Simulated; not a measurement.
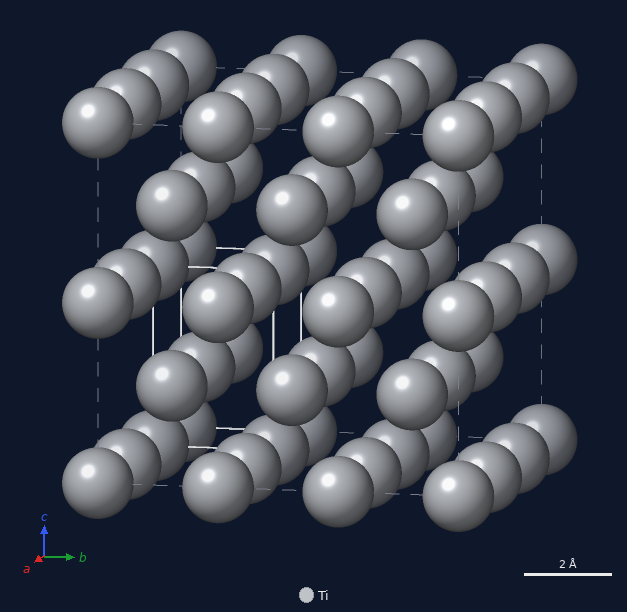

This spheres-only model is shown slightly off an axis. A 3×3×2 array of cells is drawn; the conventional unit cell has the solid edges.

State composition, symmetry and coordination.

- The element is titanium.
- Space group I4/mmm (No. 139), lattice body-centred tetragonal.
- The cell holds two atoms.
- The neighbours of Ti are twelve Ti in a cuboctahedral arrangement at about 2.9 Å.

The model was built from a structure as deposited in the Crystallography Open Database. It was relaxed with DFT PBE, scalar-relativistic, plane waves, PAW under a constraint or pressure on the cell, so some stress remains.

The PBE cell relaxation behind this took 25 s on one thread of virtual AMD Turin (Zen 5), with a peak memory of 0.47 GiB. The host was shared, so the time is rough. The program was a development build.
